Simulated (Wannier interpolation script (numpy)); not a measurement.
# NbN: spin Hall effect against filling

NbN (space group Fm3̄m, No. 225), with a = 4.389 Å. PBE with spin–orbit coupling in Quantum ESPRESSO, Wannier interpolation from 5 × 5 × 5 to 125 × 125 × 125 k-points, with Fermi occupations at 300 K. σ^z_xy is the flow along x of spin along z, driven by a field along y. Values are in (ħ/e) S/cm and double in the other common unit, ħ/2e. In this cubic crystal one number holds for every such set of perpendicular axes, up to the sign.

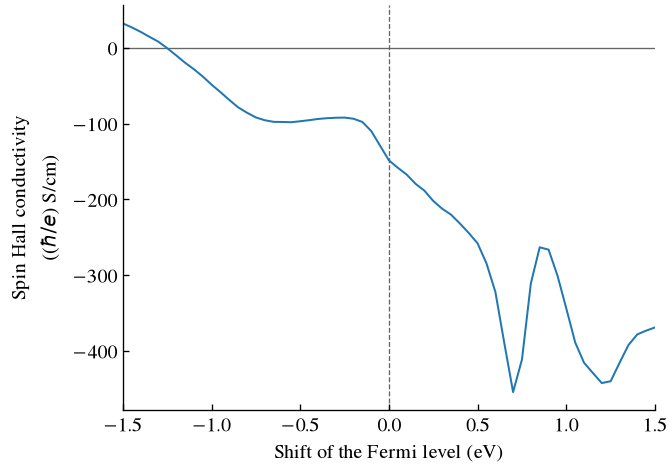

At the Fermi level the spin Hall conductivity is −149 (ħ/e) S/cm. A shift by up to 0.1 eV either way takes it anywhere between −167 and −110 (ħ/e) S/cm. The sign changes at about −1.25 eV. The curve lies farthest from zero at +0.70 eV, with −454 (ħ/e) S/cm. Other potentials or Wannier functions can move such values by a tenth or more. Small kinks in the curve can come from the finite mesh. The bands are held fixed while the Fermi level moves. Only the intrinsic part is computed, which comes from the bands of the perfect crystal; scattering at impurities adds to it in experiment.

Measured cost of this study's runs, whether or not they are used above (PBE, spin-orbit, NbN, 2 atoms, cutoff 966 eV), on shared hosts:

| program | run | k-mesh | hardware | wall time |
| --- | --- | --- | --- | --- |
| Quantum ESPRESSO's pw.x | SCF | 8×8×8 | 4 MPI ranks of Arm Neoverse V2 | 7.6 s |
| Quantum ESPRESSO's pw.x | states at fixed density | 5×5×5 | 4 MPI ranks of Arm Neoverse V2 | 29 s |
| Wannier interpolation script | sums over meshes up to 125×125×125 | 5×5×5 | 4 threads of Arm Neoverse V2 | 29 s |

Each time is that of one step. Some steps read the files of earlier runs, which need not all be listed here.
